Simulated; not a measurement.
# Sensitivity of the G0W0 gap of CsSnI3 (P4/mbm)

A base run on CsSnI3 (P4/mbm), then changed inputs.

Main program and level: unnamed code; G0W0 on LDA, plane waves, PAW.

## Step 1: The structure

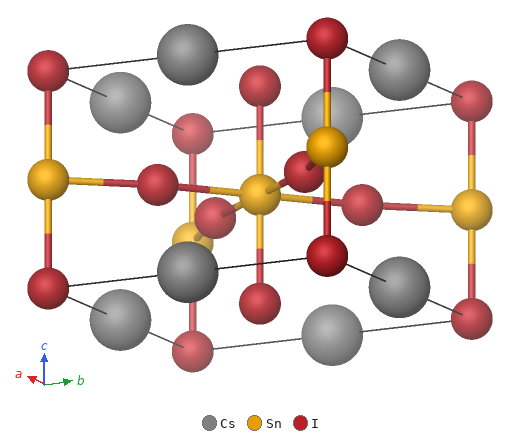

The starting structure, seen from a free direction (caesium grey, tin orange, iodine red). Some periodic images of atoms are drawn too.

The cell and positions come from the Crystallography Open Database and are kept as given unless a step says otherwise. Spin-orbit coupling is left out unless a step names it. The default PAW set here is soft_2. Its files were made with PBE.

## Step 2: The base run: 2×2×2 mesh, 1068 empty bands, screening to 100 eV

Now the one-shot GW correction: screening in the RPA, then the self-energy of the levels asked for.

Contents of input.yaml:

```yaml
crystal:
  lattice:
    - [8.7182, 0.0, 0.0]
    - [0.0, 8.7182, 0.0]
    - [0.0, 0.0, 6.1908]
  atoms:
    - { symbol: Cs, position: [0.5, 0.0, 0.0] }
    - { symbol: Cs, position: [0.0, 0.5, 0.0] }
    - { symbol: Sn, position: [0.0, 0.0, 0.5] }
    - { symbol: Sn, position: [0.5, 0.5, 0.5] }
    - { symbol: I, position: [0.0, 0.0, 0.0] }
    - { symbol: I, position: [0.5, 0.5, 0.0] }
    - { symbol: I, position: [0.7763, 0.2763, 0.5] }
    - { symbol: I, position: [0.7237, 0.7763, 0.5] }
    - { symbol: I, position: [0.2237, 0.7237, 0.5] }
    - { symbol: I, position: [0.2763, 0.2237, 0.5] }
kpoints:
  mp_grid: { grid: [2, 2, 2] }
hamiltonian:
  xc: lda
scf:
  occupations: { method: fixed }
gw:
  n_empty_bands: 1068
  ecut_chi: 100.0
  qp_bands: [v3, c3]
  qp_kpoints: band_edges
  screening: { model: contour_deformation }
```

On the command line:

```
$ dft run input.yaml --threads 3 --pin off --max-ram 92160MiB --backend cuda --events-out ev --progress --plain --runs-dir out --devices 1 --max-vram 13GiB
```

Numbers of over 12 decimals in the logs are rounded to 6 here.

Output:

```text
GPUs: using 1 of 1 available (devices: 1).
Engine: dft, x86_64-unknown-linux-gnu
Pseudopotentials: kind: paw
Pseudopotential: Cs, paw, valence charge 9, recommended cutoff 420 eV (normal), Cs.paw
Pseudopotential: Sn, paw, valence charge 14, recommended cutoff 420 eV (normal), Sn.paw
Pseudopotential: I, paw, valence charge 17, recommended cutoff 420 eV (normal), I.paw
Functional definition: SPW92
  exchange = slater_x
  correlation = pw_c
device memory: the entry about to start is reckoned to put 5.0 GiB on a device that reports 58.0 GiB free (of which the cap on the GPU budget leaves the run 13.0 GiB)
GPU FFT provider: cuFFT
GPU libraries: cuBLAS 13.8.2, cuFFT 12.4.0, cuSOLVER 12.3.4
Crystal: 10 atoms, lattice volume = 470.544 Å³
Basis set: ecut = 420 eV, 9213 PW (Γ)
Bands: 89, of which v1, the nominal top of the filled ones, is band 74 counted from 1 (73 counted from 0)
Symmetry: 16 space group operations
Space group: P4/mbm (ITA 127), of the structure as read, at distance tolerance 7.8e-5 Å
k-points: 6 of 8
Non-local potential: Cs, projectors of the file, l = 0: 3, l = 1: 2, l = 2: 2, l = 3: 2
Non-local potential: Sn, projectors of the file, l = 0: 2, l = 1: 2, l = 2: 2, l = 3: 2
Non-local potential: I, projectors of the file, l = 0: 2, l = 1: 2, l = 2: 2, l = 3: 2
PAW form: soft (Blöchl's): semilocal exchange-correlation on the pseudo side does not see the compensation charge
PAW frozen core: Cs, regenerated for the run's functional, and the local potential with it (the file was generated under x = pbe(κ = 0.804, μ = 0.219515), c = pbe(β = 0.066725))
PAW frozen core: Sn, regenerated for the run's functional, and the local potential with it (the file was generated under x = pbe(κ = 0.804, μ = 0.219515), c = pbe(β = 0.066725))
PAW frozen core: I, regenerated for the run's functional, and the local potential with it (the file was generated under x = pbe(κ = 0.804, μ = 0.219515), c = pbe(β = 0.066725))
PAW one-centre angular grid: Cs, 194 points (default); XC on 64 Gauss nodes
PAW one-centre angular grid: Sn, 590 points (default); XC on 64 Gauss nodes
PAW one-centre angular grid: I, 590 points (default); XC on 64 Gauss nodes
Initial density: superposition of atomic densities (neutral atoms: chi_scale 0, normalization atom), corrected by the library's trained network
Initial wavefunctions: pseudopotential atomic-orbital guess
GPU buffer pool allocated for 162000 grid points (all kernels)
GPU transforms: local potential and band sums: pruned to the plane-wave sphere, on 60×60×45
Functional: x = slater, c = lda
SCF iter   1: F=—  HF=-66912.263148 eV  |F-HF|=—  |Δ(HF+E_count)|=         —  Δρ=4.74e-3  dr2=7.13e-2  ethr=1.77e-3  ⟨swp⟩=5.2  Hψ=1804  notcnv=0  defer=75
[...]
NSCF: frozen V_eff on 6 k-points
[...]
device memory: the entry about to start is reckoned to put 11.4 GiB on a device that reports 61.1 GiB free (of which the cap on the GPU budget leaves the run 13.0 GiB)
NSCF: frozen V_eff on 6 k-points
G₀W₀ screening: q 1/6
[... further progress lines ...]
SCF converged after 8 iterations
Free energy (F): -66912.238140 eV
Harris-Foulkes:  -66912.238140 eV  (|F-HF|=4.45e-9)
Internal energy: -66912.238140 eV  (E = F + TS)
E sigma→0 (E₀):  -66912.238140 eV
Fermi energy:    5.047387 eV
--- Per-component energies (eV) ---
  E_band       = -2864.628899
  E_kinetic    = 1794.724585
  E_local      = -17506.901051  (includes V_loc(G=0)·N_el)
  E_nonlocal   = -506.070071
  E_hartree    = 8918.341102
  E_xc         = -1868.648163
  E_vxc        = -1223.014339  (∫ρ·V_xc dr)
  E_paw        = -45746.191254  (= ΣΔE_a)
  E_vpaw       = -3260.038909  (= ΣTr[D̂ρ^β])
  E_aug_tail   = 0.000340  (compensation charges beyond the density's cutoff)
  E_ewald      = -12003.571827
  E_core_change = 6.078199  (= ΣΔE_core)
  E_smearing   = -0.000000  (= −TS)
  E_closure    = 0.000000  (closes the sum)
  Σ components = -66912.238140   (vs F -66912.238140, Δ=0.00e0)
--- Band table (eV; the first three rows and the last of 6) ---
  k-point 0: bands = [... 70 lower, 3.0170, 3.0170, 3.3361, 4.2525, 5.8172, 5.8172, 7.0882, 8.0542, ... 11 higher]
  k-point 1: bands = [... 70 lower, 3.4558, 3.4558, 3.6760, 5.0474, 5.3088, 5.3496, 5.3496, 6.0808, ... 11 higher]
  k-point 2: bands = [... 70 lower, 2.9986, 2.9986, 3.1410, 3.1410, 7.5847, 7.5847, 7.8019, 7.8019, ... 11 higher]
  k-point 5: bands = [... 70 lower, 3.4268, 3.4268, 4.3000, 4.3000, 5.7678, 5.7678, 5.7974, 5.7974, ... 11 higher]
--- G₀W₀: contour deformation, 8 samples at zero and on the imaginary axis and 1 off it, 8 q-points, 1068 empty bands' worth ---
  eigenvalues of the whole cell's RPA ε∞ on this k-mesh (on a slab, of 1 + 4πα/V) = 213.1921, 213.1921, 379.2392; static W/v taken at q = 0 is 0.003446
  gw.qp_kpoints: band_edges: 6 of 6 stored k-points solved, in 1 pass; an edge of the gap read off the rows below is read off those points alone
    ik  band        ε_KS         Σx   Σc(E_QP)       V_xc       Z   E_QP_lin       E_QP  E_QP is
     0    72      3.0170   -17.1186     2.2539   -14.3428  0.7078     2.4745     2.4951  root
     0    73      3.3361   -17.3289     2.2224   -14.5908  0.7112     2.8008     2.8204  root
     0    74      4.2525   -16.5293     0.7097   -15.7233  0.7323     4.1559     4.1563  root
     0    75      5.8172    -8.7732    -3.5330   -12.6429  0.7372     6.1598     6.1538  root
     0    76      5.8172    -8.7732    -3.5330   -12.6429  0.7372     6.1598     6.1538  root
     0    77      7.0882    -3.8804    -3.6607    -7.9165  0.7756     7.4716     7.4635  root
     1    72      3.4558   -17.4846     2.1882   -14.7639  0.7138     2.9025     2.9233  root
     1    73      3.6760   -17.3931     1.6783   -15.3885  0.7138     3.3433     3.3499  root
[...]
5    74      4.3000   -16.7706     0.9537   -15.6575  0.7285     4.1394     4.1406  root
     5    75      5.7678    -8.3013    -3.9249   -12.6226  0.7245     6.1741     6.1643  root
     5    76      5.7678    -8.3013    -3.9249   -12.6226  0.7245     6.1741     6.1643  root
     5    77      5.7974    -8.7560    -3.5188   -12.6141  0.7374     6.1427     6.1366  root
```

Run time: 55 s. Hardware: 1 × NVIDIA H100 80GB HBM3 (shared by 6 runs) with 3 threads of AMD EPYC 7R13 (Zen 3), shared host; peak memory 4 GiB.

The column dr2 measures how far the density is from self-consistency, as an energy; F and HF (Harris–Foulkes) agree once it is small.

This step gave:

```yaml
bands_summed: 1142
rpa_eps_infinity_on_this_mesh_eigenvalues: 213.2, 213.2, 379.2
plane_waves_in_the_screening_matrix: 1051
q_points_in_the_mesh: 8
g0w0_gap_on_the_mesh: 0.6847 eV
k_of_the_valence_top: 0, 0, -0.5
k_of_the_conduction_bottom: 0, 0, -0.5
starting_gap_on_the_mesh: 0.2614 eV
z_at_the_valence_top: 0.7356
z_at_the_conduction_bottom: 0.7419
least_direct_g0w0_gap_on_the_computed_points: 0.6847 eV
```

The gap on the mesh goes from 0.26 eV to 0.68 eV, a correction of +0.42 eV, though a band edge has moved to another state.

## Step 3: Variant: larger pair-density box

input.yaml, as its differences from that of step 2:

```diff
@@ -24,3 +24,3 @@
   n_empty_bands: 1068
-  ecut_chi: 100.0
+  ecut_chi: 100
   qp_bands: [v3, c3]
@@ -28 +28,2 @@
   screening: { model: contour_deformation }
+  ecutfock_ratio: 2
```

Output:

```text
GPUs: using 1 of 1 available (devices: 1).
[...]
GPU FFT provider: cuFFT
GPU libraries: cuBLAS 13.8.2, cuFFT 12.4.0, cuSOLVER 12.3.4
Crystal: 10 atoms, lattice volume = 470.544 Å³
Basis set: ecut = 420 eV, 9213 PW (Γ)
Bands: 89, of which v1, the nominal top of the filled ones, is band 74 counted from 1 (73 counted from 0)
[... 1 set-up line as in the run before ...]
[...]
k-points: 6 of 8
[...]
GPU buffer pool allocated for 162000 grid points (all kernels)
[...]
SCF iter   1: F=—  HF=-66912.263148 eV  |F-HF|=—  |Δ(HF+E_count)|=         —  Δρ=4.74e-3  dr2=7.13e-2  ethr=1.77e-3  ⟨swp⟩=5.2  Hψ=1804  notcnv=0  defer=75
[...]
SCF iter   8: F=-66912.238140 eV  HF=-66912.238140 eV  |F-HF|=4.45e-9  |Δ(HF+E_count)|=   2.12e-8  Δρ=1.46e-6  dr2=1.07e-8  ethr=6.76e-11  ⟨swp⟩=16.2  Hψ=2937  notcnv=0
SCF 1 converged in 8 iterations: F = -66912.238140 eV  dr2 = 1.07e-8
[...]
NSCF: frozen V_eff on 6 k-points
[...]
G₀W₀ screening: q 1/6
[... further progress lines ...]
SCF converged after 8 iterations
Free energy (F): -66912.238140 eV
[...]
Internal energy: -66912.238140 eV  (E = F + TS)
E sigma→0 (E₀):  -66912.238140 eV
Fermi energy:    5.047387 eV
[...]
--- Band table (eV; the first three rows and the last of 6) ---
  k-point 0: bands = [... 70 lower, 3.0170, 3.0170, 3.3361, 4.2525, 5.8172, 5.8172, 7.0882, 8.0542, ... 11 higher]
  k-point 1: bands = [... 70 lower, 3.4558, 3.4558, 3.6760, 5.0474, 5.3088, 5.3496, 5.3496, 6.0808, ... 11 higher]
  k-point 2: bands = [... 70 lower, 2.9986, 2.9986, 3.1410, 3.1410, 7.5847, 7.5847, 7.8019, 7.8019, ... 11 higher]
  k-point 5: bands = [... 70 lower, 3.4268, 3.4268, 4.3000, 4.3000, 5.7678, 5.7678, 5.7974, 5.7974, ... 11 higher]
[...]
0    72      3.0170   -17.1186     2.2539   -14.3428  0.7078     2.4745     2.4951  root
     0    73      3.3361   -17.3289     2.2224   -14.5908  0.7112     2.8008     2.8204  root
     0    74      4.2525   -16.5293     0.7097   -15.7233  0.7323     4.1559     4.1563  root
     0    75      5.8172    -8.7732    -3.5330   -12.6429  0.7372     6.1598     6.1538  root
     0    76      5.8172    -8.7732    -3.5330   -12.6429  0.7372     6.1598     6.1538  root
     0    77      7.0882    -3.8804    -3.6607    -7.9165  0.7756     7.4716     7.4635  root
     1    72      3.4558   -17.4846     2.1882   -14.7639  0.7138     2.9025     2.9233  root
     1    73      3.6760   -17.3931     1.6783   -15.3885  0.7138     3.3433     3.3499  root
[...]
5    74      4.3000   -16.7706     0.9537   -15.6575  0.7285     4.1394     4.1406  root
     5    75      5.7678    -8.3013    -3.9249   -12.6226  0.7245     6.1741     6.1643  root
     5    76      5.7678    -8.3013    -3.9249   -12.6226  0.7245     6.1741     6.1643  root
     5    77      5.7974    -8.7560    -3.5188   -12.6141  0.7374     6.1427     6.1366  root
```

Wall time 37 s (1 × NVIDIA H100 80GB HBM3 (shared by 6 runs) with 3 threads); peak memory 3.8 GiB; 64 s of CPU time.

The G0W0 gap on the mesh is 0.685 eV.

Against the base:

```tsv
setting	base	variant
ecutfock ratio	-	2
```

```tsv
quantity	variant	base
starting gap on the mesh	0.261	0.261
G0W0 gap on the mesh	0.685	0.685
least direct G0W0 gap on the computed points	0.685	0.685
Z at the valence top	0.736	0.736
Z at the conduction bottom	0.742	0.742
```

## Step 4: Summary of results

```yaml
base: 0.68 eV, 55 s
larger_pair_density_box: 0.68 eV, 37 s
```

Larger pair-density box: the gap moves by +0.00 eV. All runs here use a coarse mesh and modest cutoffs; they test settings and are not final values. The 2×2×2 mesh is coarse for this cell (its supercell is 12 Å along the shortest edge). The RPA ε∞ on it, from the LDA start, is 213.19 and 379.24; such meshes misread the long-range screening, most where the gap is narrow. With atoms this heavy and so narrow a gap, spin-orbit coupling can invert the bands. These scalar-relativistic gaps are then model values, not to be set against experiment, and a spin-orbit change taken from DFT can't simply be added. On this mesh the RPA ε∞ passes 90, more than nearly any semiconductor shows; a coarse mesh does this where one point with a narrow direct gap carries much weight. The screening is then too strong, and the G0W0 gap should not be taken as the material's.

[Paths, hosts, dates, memory and timing lines, banners, echoed tables and standing remarks are left out of the program output.]

[Logs are printed without paths, hosts, clocks, repeated set-up lines and the standing remarks that a program may print on its own settings, such as how far it seeks lower states.]

[Runs of the session that timed out or met a known fault of the program may be left out.]

[Cells called generated may have been cut or substituted from an entry of the Crystallography Open Database or the Materials Project.]

[Hosts, paths, dates, database ids (printed as entryN), source tags and the programs' standing remarks are cut or masked in the printed files.]
